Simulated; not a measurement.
## Computing U for Ce in KCeS2

Aim: a Hubbard U for Ce in KCeS2 from linear response, and how it converges.

Program: an electronic-structure code. Level of theory: functionals named at each step; plane waves, collinear spin, no spin–orbit coupling. Results are calculated unless marked as measured.

In doubt: a part-filled 4f shell, where there is one, can sit in one of many states, so energies may not be the lowest and differences between runs may mislead.

## Step 1: The starting structure

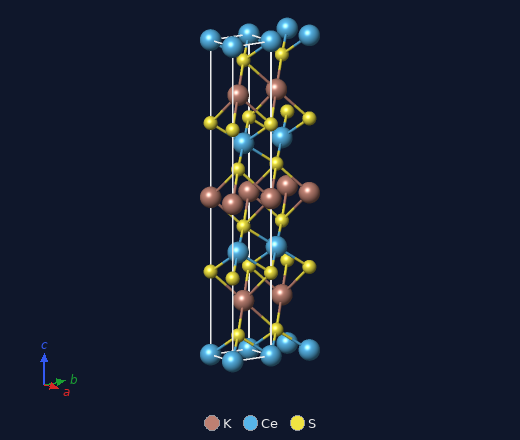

The starting structure, seen slightly off an axis (potassium pink, cerium blue, sulfur yellow). 1×2×1 cells are drawn. This picture shows the conventional cell, with its axes. Bonds to atoms that aren't drawn are left out. Some periodic images of atoms are drawn too.

Coordinates:

```cif
data_structure
_symmetry_space_group_name_H-M 'R-3m:H'
_symmetry_Int_Tables_number 166
_cell_length_a 4.2358
_cell_length_b 4.2358
_cell_length_c 21.9752
_cell_angle_alpha 90.000
_cell_angle_beta 90.000
_cell_angle_gamma 120.000
_cell_volume 341.46
loop_
_atom_site_label
_atom_site_type_symbol
_atom_site_symmetry_multiplicity
_atom_site_Wyckoff_symbol
_atom_site_fract_x
_atom_site_fract_y
_atom_site_fract_z
_atom_site_occupancy
K1 K 3 b 0.66667 0.33333 0.83333 1
Ce1 Ce 3 a 0.00000 0.00000 0.00000 1
S1 S 6 c 0.33333 0.66667 0.93055 1
```

The cell comes from a database of computed structures, and need not be the one that the compound takes in experiment.

Open 4f shells have many stationary orbital fillings and no spin–orbit coupling acts here, so energy differences of a few meV can stem from the filling and not from the order.

## Step 2: Choosing the state

The response depends on the magnetic state, so a state is chosen first, with a typed U.

2 starts were run under PBE with U = 6.12 eV on Ce f; the lowest per atom is taken, and its run is shown. Energies are taken at zero occupation width.

input.yaml

```yaml
crystal:
  lattice:
    - [2.117918684, 1.222780922, 7.325076571]
    - [-2.117918684, 1.222780922, 7.325076571]
    - [0.0, -4.89112369, 14.650153142]
  atoms:
    - { symbol: K, position: [0.5, 0.5, 0.25] }
    - { symbol: K, position: [0.5, 0.5, 0.75] }
    - { symbol: Ce, position: [0.0, 0.0, 0.0], spin: 1.0 }
    - { symbol: Ce, position: [0.0, 0.0, 0.5], spin: -1.0 }
    - { symbol: S, position: [0.26388192, 0.26388192, 0.13194096] }
    - { symbol: S, position: [0.26388192, 0.26388192, 0.63194096] }
    - { symbol: S, position: [0.73611808, 0.73611808, 0.36805904] }
    - { symbol: S, position: [0.73611808, 0.73611808, 0.86805904] }
magnetization:
  spin_polarized: true
kpoints:
  mp_grid: { grid: [7, 7, 4] }
hamiltonian:
  xc: pbe
  hubbard: { sites: [{ species: Ce, l: f, u_eff: 6.12 }] }
scf:
  occupations: { method: fermi_dirac, width: 0.05 }
output:
  eigenvalues: true
  write_density: true
  write_potential: true
  elf: true
  volumetric_format: npy
```

The run is started by

```sh
$ dft run input.yaml --threads 2 --pin off --max-ram 5120MiB --backend cpu --events-out ev --progress --plain --runs-dir out
```

Numbers of over 12 decimals in the logs are rounded to 6 here.

Output:

```text
basis.fft_grid_basis auto: the FFT boxes are laid along the combinations [[1, -1, 0], [0, 1, 0], [-1, -1, 1]] of the cell's own vectors, 4.236, 7.723 and 7.337 Å long. The dense box has 30×54×50 points. Along the cell's own vectors, as sized, it would have 54×54×108, 3.89 times as many. Of the 4 symmetry operations that the crystal satisfies within crystal.symmetry.tolerance (time reversal apart; of a slab, those tha [...]
K: projections on atomic orbitals take those of the free atom [Ne] 3s2 3p6 4s1, of charge +0.00 (hamiltonian.pseudopotentials.projection_atoms); the dataset's partial waves leave at most 2.3e-7 of an orbital's norm unspanned inside its sphere
Ce: projections on atomic orbitals take those of the free atom [Kr 4d10] 4f1 5s2 5p6 5d1 6s2, of charge +0.00 (hamiltonian.pseudopotentials.projection_atoms); the dataset's partial waves leave at most 1.4e-5 of an orbital's norm unspanned inside its sphere
S: projections on atomic orbitals take those of the free atom [Ne] 3s2 3p4, of charge +0.00 (hamiltonian.pseudopotentials.projection_atoms); the dataset's partial waves leave at most 1.6e-7 of an orbital's norm unspanned inside its sphere
band count auto-derived: 52 (N_el = 66.0; filled up to band 33; 42 by the electrons, moments and atoms)
Engine: dft, aarch64-unknown-linux-gnu
Pseudopotentials: kind: paw
Pseudopotential: K, paw, valence charge 9, recommended cutoff 420 eV (normal), K.paw
Pseudopotential: Ce, paw, valence charge 12, recommended cutoff 420 eV (normal), Ce.paw
Pseudopotential: S, paw, valence charge 6, recommended cutoff 420 eV (normal), S.paw
[...]
Absolute magnetization: 2.1191 μB (∫|ρ↑−ρ↓|, with the PAW one-centre terms)
Spin contamination: 1.0025 ħ² per cell (⟨S²⟩ above its minimum at these occupations)
Per-site moments (μB) at R_I (Å): [(-1.7266693442472583e-9, 1.339493), (-1.726669270063431e-9, 1.339493), (0.978264, 1.189123), (-0.978263, 1.189123), (-0.00396806, 1.189123), (0.00396806, 1.189123), (0.00396806, 1.189123), (-0.00396806, 1.189123)]
Free energy (F): -19848.446121 eV
Harris-Foulkes:  -19848.446121 eV  (|F-HF|=2.40e-10)
Internal energy: -19848.446121 eV  (E = F + TS)
E sigma→0 (E₀):  -19848.446121 eV
Fermi energy:    6.780924 eV
--- Per-component energies (eV) ---
  E_band       = -333.086339
  E_kinetic    = 1673.992431
  E_local      = -2740.179954  (includes V_loc(G=0)·N_el)
  E_nonlocal   = 62.189970
  E_hartree    = 930.262816
  E_xc         = -1106.530967
  E_vxc        = -1176.377079  (∫ρ·V_xc dr)
  E_hubbard    = 0.642201  (on-site DFT+U / exact-exchange correction)
  E_vhub       = -5.466396  (the Hubbard potential's part of the band-sum identity)
  E_paw        = -14924.621803  (= ΣΔE_a)
  E_vpaw       = -7.771690  (= ΣTr[D̂ρ^β])
  E_aug_tail   = 0.000000  (compensation charges beyond the density's cutoff)
  E_ewald      = -3744.200815
  E_smearing   = -0.000000  (= −TS)
  E_closure    = 0.000000  (closes the sum)
  Σ components = -19848.446121   (vs F -19848.446121, Δ=0.00e0)
--- Band table (eV; the first three rows and the last of 120) ---
  k-point 0 ↑: bands = [... 29 lower, 5.1268, 5.3344, 5.5303, 5.5304, 8.4199, 9.0701, 9.0818, 9.5263, ... 22 higher]
  k-point 1 ↑: bands = [... 29 lower, 5.0636, 5.1228, 5.3802, 5.4070, 8.4980, 8.9881, 9.3254, 9.6791, ... 22 higher]
  k-point 2 ↑: bands = [... 29 lower, 5.1963, 5.2065, 5.3379, 5.3545, 8.6315, 8.8256, 9.8045, 9.8692, ... 22 higher]
  k-point 59 ↓: bands = [... 29 lower, 4.8901, 4.9098, 5.3111, 5.3306, 8.7569, 8.9364, 9.0754, 9.0919, ... 22 higher]
Occupation matrices written to <dir>
[key lines of the parts left out:]
SCF converged after 13 iterations (6 of them in the search for the orbital order of the open f shells)
Magnetization: 0.0000 μB (33.0000 up, 33.0000 down)
```

Run time: 3.5 min. Hardware: 2 threads of Arm Neoverse V1, shared host; peak memory 1.4 GiB; 6.9 min of CPU time.

In the SCF lines HF is the Harris–Foulkes energy and dr2 the Hartree energy of the density residual, in eV; the loop may stop once dr2 is under the threshold and the program's other checks hold. Hψ counts applications of the Hamiltonian.

```
                     start  atoms        final state  energy (meV an atom)
                parallel +      4      ferromagnetic                   0.1
compensated q=(0,0,1/2) +−      8  antiferromagnetic                   0.0
```

Spin moment in the sphere by atom:

```
atom  spin moment in the sphere (μB)
  K1                           0.000
  K2                           0.000
 Ce3                           0.978
 Ce4                          -0.978
  S5                          -0.004
  S6                           0.004
  S7                           0.004
  S8                          -0.004
```

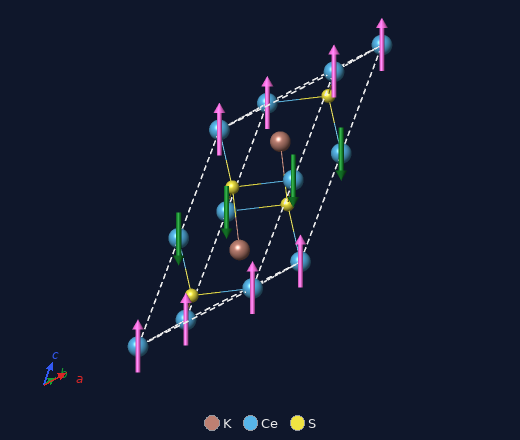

Spin moment in the sphere as arrows, the longest 0.978 μB. Up and down stand for the sign. Arrows give size and sign along the axis of quantisation, drawn up and down the page. The two directions have two colours. Bonds to atoms that aren't drawn are left out. Some periodic images of atoms are drawn too.

Spin density of the compensated q=(0,0,1/2) +− start:

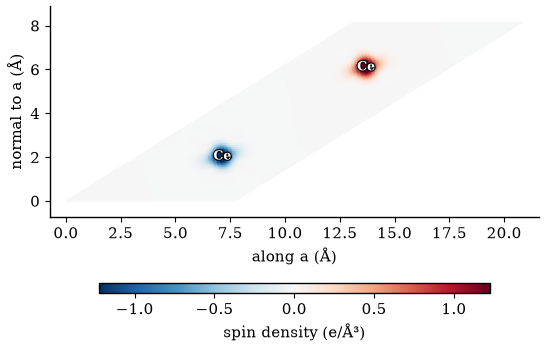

Spin density in the ac plane at fractional y = 0.000, with atoms of Ce within 0.2 Å of it. The map starts off the cell's origin, so that atoms lie inside it.

## Step 3: PBE, one cell

The cheapest recipe shifts the site in the one cell.

input.yaml

```yaml
crystal:
  lattice:
    - [2.117918684, 1.222780922, 7.325076571]
    - [-2.117918684, 1.222780922, 7.325076571]
    - [0.0, -4.89112369, 14.650153142]
  atoms:
    - { symbol: K, position: [0.5, 0.5, 0.25] }
    - { symbol: K, position: [0.5, 0.5, 0.75] }
    - { symbol: Ce, position: [0.0, 0.0, 0.0], spin: 1.1 }
    - { symbol: Ce, position: [0.0, 0.0, 0.5], spin: -1.1 }
    - { symbol: S, position: [0.26388192, 0.26388192, 0.13194096] }
    - { symbol: S, position: [0.26388192, 0.26388192, 0.63194096] }
    - { symbol: S, position: [0.73611808, 0.73611808, 0.36805904] }
    - { symbol: S, position: [0.73611808, 0.73611808, 0.86805904] }
magnetization:
  spin_polarized: true
kpoints:
  mp_grid: { grid: [5, 5, 3] }
hamiltonian:
  xc: pbe
  hubbard: { sites: [{ species: Ce, l: f, u_eff: linear-response }] }
scf:
  occupations: { method: fermi_dirac, width: 0.05 }
output:
  eigenvalues: true
```

Output:

```text
[...]
davidson cushion auto → on  (block headroom 10 < Hubbard manifold empty extent 14; pin scf.eigensolver.cushion to override)
LR-U cycle 1: input U_eff = [0.000, 0.000] eV
Crystal: 8 atoms, lattice volume = 227.641 Å³
Basis set: ecut = 420 eV, 4443 PW (Γ), FFT grids on a1−a2, a2, −a1−a2+a3
Bands: 43, of which v1, the nominal top of the filled ones, is band 33 counted from 1 (32 counted from 0)
Symmetry: 4 space group operations
[...]
k-points: 24 of 75
[...]
Starting moments: Σ|m| = 2.2 μB on 2 of 8 sites
[...]
iter 1 solved again at ethr=3.63e-2 eV; its pass at ethr=1.00e-1 eV (dr2=2.40e1 eV) is discarded
SCF iter   1: F=—  HF=-19853.939115 eV  |F-HF|=—  |Δ(HF+E_count)|=         —  Δρ=6.32e-2 (↑6.32e-2 ↓6.32e-2)  dr2=2.44e1  dr2_m=4.41e-1  M=0.000 μB ∫|m|=0.452 μB  β_m=0.30  ethr=3.63e-2  ⟨swp⟩=3.2  Hψ=5485  notcnv=0
[...]
spin=Collinear: Kerker preconditioning applied to the charge; magnetization (m = ρ↑ − ρ↓) channel mixes plain (no charge-response kernel on spin).
[...]
SCF iter   4: F=—  HF=-19849.157382 eV  |F-HF|=—  |Δ(HF+E_count)|=   4.56e-3  Δρ=3.98e-3 (↑3.98e-3 ↓3.98e-3)  dr2=1.41e-1  dr2_m=5.39e-3  M=0.000 μB ∫|m|=1.820 μB  β_m=0.30  ethr=1.51e-3  ⟨swp⟩=3.3  Hψ=2898  notcnv=0
[...]
spin-set hold released at iteration 4 (site moments contracting): the magnetisation degrees of freedom join the quasi-Newton model from the next iteration; the mixer history was flushed
SCF iter   5: F=—  HF=-19849.280717 eV  |F-HF|=—  |Δ(HF+E_count)|=   1.23e-1  Δρ=4.02e-3 (↑4.02e-3 ↓4.02e-3)  dr2=1.03e-1  dr2_m=1.26e-2  M=0.000 μB ∫|m|=1.902 μB  β_m=0.60  ethr=2.14e-4  ⟨swp⟩=4.5  Hψ=2535  notcnv=0
[...]
SCF iter  26: F=-19849.560911 eV  HF=-19849.560911 eV  |F-HF|=7.28e-12  |Δ(HF+E_count)|=  4.37e-11  Δρ=2.92e-8 (↑2.92e-8 ↓2.92e-8)  dr2=9.26e-12  dr2_m=6.80e-13  M=0.000 μB ∫|m|=2.117 μB  ethr=1.00e-12  ⟨swp⟩=2.1  Hψ=2131  notcnv=0
SCF 1 converged in 26 iterations: F = -19849.560911 eV  dr2 = 9.26e-12
[...]
Starting moments: Σ|m| = 2.2 μB on 2 of 8 sites; this step starts from the density that it was given
[...]
the translation (0, 0, 0.5) carries every atom to within crystal.symmetry.tolerance of an atom of its element with the starting moment reversed, but both spin channels are solved: the Hamiltonian holds a term that the translation does not carry onto itself
[...]
SCF 2 converged in 17 iterations: F = -19849.545236 eV  dr2 = 5.82e-13
[...]
SCF 3 converged in 16 iterations: F = -19849.576604 eV  dr2 = 2.22e-12
LR-U cycle 1: largest |computed − input| of the U and V asked for = 7.0293 eV
LR-U result after 1 cycle(s), on one cell, whose images are shifted too, at d_alpha = 0.0125 eV:
  orbit [2]: n₀ = 1.2547, χ₀ = -0.9495 eV⁻¹, χ = -0.1207 eV⁻¹, U = 7.029 eV, projected Ū = 7.029 eV over the magnetic orbit of site 2 (written back: yes)
[...]
Signs of the perturbation — the screened responses to the two lie 0.04 % off their mean on orbit [2]
[...]
SCF 4 converged in 20 iterations: F = -19848.354889 eV  dr2 = 3.95e-8
SCF converged after 20 iterations
Magnetization: 0.0000 μB (33.0000 up, 33.0000 down)
Absolute magnetization: 2.1160 μB (∫|ρ↑−ρ↓|, with the PAW one-centre terms)
[...]
Per-site moments (μB) at R_I (Å): [(1.3253091777912807e-16, 1.339493), (-1.3294423868837248e-16, 1.339493), (0.977834, 1.189123), (-0.977834, 1.189123), (-0.00378954, 1.189123), (0.00378954, 1.189123), (0.00378954, 1.189123), (-0.00378954, 1.189123)]
Free energy (F): -19848.354889 eV
[...]
Internal energy: -19848.354889 eV  (E = F + TS)
E sigma→0 (E₀):  -19848.354889 eV
Fermi energy:    6.795003 eV
[...]
--- Band table (eV; the first three rows and the last of 48) ---
  k-point 0 ↑: bands = [... 29 lower, 5.1363, 5.3522, 5.5488, 5.5490, 8.4107, 9.0569, 9.0686, 9.5273, ... 6 higher]
  k-point 1 ↑: bands = [... 29 lower, 5.1416, 5.1686, 5.3471, 5.4087, 8.5433, 8.9146, 9.5007, 9.7561, ... 6 higher]
  k-point 2 ↑: bands = [... 29 lower, 4.6773, 5.0934, 5.2880, 5.4038, 8.8176, 8.9823, 9.5353, 9.7103, ... 6 higher]
  k-point 23 ↓: bands = [... 29 lower, 4.7114, 5.1433, 5.2320, 5.3287, 8.5909, 8.8734, 9.1393, 9.5151, ... 6 higher]
Occupation matrices written to <dir>
```

Run time: 2.2 min. Hardware: 2 threads; peak memory 0.96 GiB.

Site by site:

```
site  electrons  χ₀ (1/eV)  χ (1/eV)  U (eV)
 Ce3      1.255    -0.9495   -0.1207    7.03
 Ce4      1.255    -0.9495   -0.1207    7.03
```

For Ce3 the on-site elements alone give 1/χ₀ − 1/χ = 7.24 eV, the inverses of the full matrices 5.74 eV, and the program reports 7.03 eV, after an interpolation towards a dense mesh that it makes on unshifted meshes and on single cells of several shells. The state, moments and gap printed next belong to the closing SCF at this U.

Numbers from this step:

- magnetization: 0 μB
- final state: antiferromagnetic
- largest moment: 0.978 μB

U on Ce is 7.03 eV. All images of the site are shifted together here, so the value is not converged.

## Step 4: PBE, q-mesh 2×2×1

A mesh of wavevectors stands for a supercell in which the shifted site is farther from its images.

Edit input.yaml of step 3 so:

```diff
@@ -17,6 +17,8 @@
 kpoints:
-  mp_grid: { grid: [5, 5, 3] }
+  mp_grid: { grid: [6, 6, 3] }
 hamiltonian:
   xc: pbe
-  hubbard: { sites: [{ species: Ce, l: f, u_eff: linear-response }] }
+  hubbard:
+    sites: [{ species: Ce, l: f, u_eff: linear-response }]
+    lr: { qmesh: [2, 2, 1] }
 scf:
```

Output:

```text
[...]
LR-U cycle 1: input U_eff = [0.000, 0.000] eV
Crystal: 8 atoms, lattice volume = 227.641 Å³
Basis set: ecut = 420 eV, 4443 PW (Γ), FFT grids on a1−a2, a2, −a1−a2+a3
Bands: 43, of which v1, the nominal top of the filled ones, is band 33 counted from 1 (32 counted from 0)
Symmetry: 4 space group operations
[...]
k-points: 34 of 108
[...]
Starting moments: Σ|m| = 2.2 μB on 2 of 8 sites
[...]
SCF iter  27: F=-19849.561346 eV  HF=-19849.561346 eV  |F-HF|=0.00e0  |Δ(HF+E_count)|=  1.09e-11  Δρ=2.92e-8 (↑2.92e-8 ↓2.92e-8)  dr2=7.06e-12  dr2_m=5.12e-13  M=0.000 μB ∫|m|=2.117 μB  ethr=1.00e-12  ⟨swp⟩=2.0  Hψ=3020  notcnv=0
SCF 1 converged in 27 iterations: F = -19849.561346 eV  dr2 = 7.06e-12
[...]
LR-U reference ψ shed before the perturbed-orbit SCFs — 0.19 GiB of wavefunction and exchange-operator storage released
NSCF: frozen V_eff on 34 k-points
[...]
DFPT response loops at q = (0, -0.5, 0) (fractional): preconditioner auto → Kerker (q_TF=auto, 2.220 Å⁻¹) (partly filled bands, converged f_vac=0.034); β = 1.00, the filter's whole step (`scf.mixing.beta` (0.30) is not read by the response loops under this deck's `scf.mixing.preconditioner`; to damp them name `kerker` or `kerker_dos`, under which they read `scf.mixing.beta`, and type it under 1.00, their step now; both keys bind the ground state too); Broyden in place of MSR1
[...]
LR-U cycle 1: largest |computed − input| of the U and V asked for = 6.8135 eV
LR-U result after 1 cycle(s), on the 2×2×1 q mesh at shift [0, 0, 0]:
[...]
q = [0.0000, 0.0000, 0.0000], weight 0.2500: sites [2] shifted on 34 pairs of k-points with 57 bands, 10 passes, the loops' stops and last bands leave some 3.2e-5 eV⁻¹ in χ
[...]
SCF 2 converged in 20 iterations: F = -19848.375805 eV  dr2 = 3.54e-8
SCF converged after 20 iterations
Magnetization: 0.0000 μB (33.0000 up, 33.0000 down)
Absolute magnetization: 2.1167 μB (∫|ρ↑−ρ↓|, with the PAW one-centre terms)
[...]
Per-site moments (μB) at R_I (Å): [(1.531383977897322e-16, 1.339493), (-1.535659452969251e-16, 1.339493), (0.977925, 1.189123), (-0.977925, 1.189123), (-0.00383746, 1.189123), (0.00383746, 1.189123), (0.00383746, 1.189123), (-0.00383746, 1.189123)]
Free energy (F): -19848.375805 eV
[...]
Internal energy: -19848.375805 eV  (E = F + TS)
E sigma→0 (E₀):  -19848.375805 eV
Fermi energy:    6.767657 eV
[...]
--- Band table (eV; the first three rows and the last of 68) ---
  k-point 0 ↑: bands = [... 29 lower, 5.1342, 5.3481, 5.5447, 5.5448, 8.4127, 9.0598, 9.0716, 9.5271, ... 6 higher]
  k-point 1 ↑: bands = [... 29 lower, 5.1396, 5.1664, 5.3441, 5.4053, 8.5448, 8.9161, 9.4992, 9.7539, ... 6 higher]
  k-point 2 ↑: bands = [... 29 lower, 4.8066, 5.0533, 5.3442, 5.4052, 8.8340, 8.8929, 9.5002, 9.7477, ... 6 higher]
  k-point 33 ↓: bands = [... 29 lower, 5.1644, 5.1781, 5.2351, 5.2762, 8.2083, 8.7832, 9.5063, 9.6667, ... 6 higher]
Occupation matrices written to <dir>
```

The job ended after 14 min (2 threads; peak memory 3 GiB; 28 min of CPU time).

Bare and screened response, and U:

```
site  electrons  χ₀ (1/eV)  χ (1/eV)  U (eV)
 Ce3      1.255     -1.488   -0.1335    6.81
 Ce4      1.255     -1.488   -0.1335    6.81
```

For Ce3 the on-site elements alone give 1/χ₀ − 1/χ = 6.82 eV, the inverses of the full matrices 6.46 eV, and the program reports 6.81 eV, after an interpolation towards a dense mesh that it makes on unshifted meshes and on single cells of several shells. The state, moments and gap printed next belong to the closing SCF at this U.

This step gave:

```
magnetization  : 0 μB
final state    : antiferromagnetic
largest moment : 0.978 μB
```

U on Ce is 6.81 eV here against 7.03 eV (-3 %) in the run that differs in the way the response is sampled and in its k-mesh (PBE, one cell), at 6.4 times its CPU time.

## Step 5: PBE, shifted q-mesh 2×2×1

A mesh of wavevectors stands for a supercell in which the shifted site is farther from its images; shifted off q = 0, it leaves out the wavevector at which all images move together.

Edit input.yaml of step 4 so:

```diff
@@ -17,3 +17,3 @@
 kpoints:
-  mp_grid: { grid: [6, 6, 3] }
+  mp_grid: { grid: [8, 8, 4] }
 hamiltonian:
@@ -22,3 +22,3 @@
     sites: [{ species: Ce, l: f, u_eff: linear-response }]
-    lr: { qmesh: [2, 2, 1] }
+    lr: { qmesh: [2, 2, 1], qmesh_shift: [0.5, 0.5, 0.5] }
 scf:
```

Output:

```text
basis.fft_grid_basis auto: the FFT boxes are laid along the combinations [[1, -1, 0], [0, 1, 0], [-1, -1, 1]] of the cell's own vectors, 4.236, 7.723 and 7.337 Å long. The dense box has 30×54×50 points. Along the cell's own vectors, as sized, it would have 54×54×108, 3.89 times as many. Of the 4 symmetry operations that the crystal satisfies within crystal.symmetry.tolerance (time reversal apart; of a slab, those tha [...]
[...]
LR-U reference ψ shed before the perturbed-orbit SCFs — 0.44 GiB of wavefunction and exchange-operator storage released
NSCF: frozen V_eff on 78 k-points
NSCF: frozen V_eff on 288 k-points
[...]
DFPT response loops at q = (0.25, 0.25, -0.5) (fractional): preconditioner auto → Kerker (q_TF=auto, 2.220 Å⁻¹) (partly filled bands, converged f_vac=0.034); β = 1.00, the filter's whole step (`scf.mixing.beta` (0.30) is not read by the response loops under this deck's `scf.mixing.preconditioner`; to damp them name `kerker` or `kerker_dos`, under which they read `scf.mixing.beta`, and type it under 1.00, their step now; both keys bind the ground state too); Broyden in place of MSR1
```

The job ended after 12 min (2 threads; peak memory 4 GiB).

The run was stopped unfinished when the time set aside for it ran out, so what it printed is not taken as a result.

[end of part 1 of 2]

[Logs and program files are shortened in this print: banners, set-up blocks, solver, clock and traceback lines can be left out without a mark of their own.]

[Logs are printed without paths, hosts, clocks, repeated set-up lines and the standing remarks that a program may print on its own settings, such as how far it seeks lower states.]

[Hosts, paths, dates, database ids (printed as entryN), source tags and the programs' standing remarks are cut or masked in the printed files.]

[Where a cell is said to come from a database of computed structures, the database is the Materials Project.]
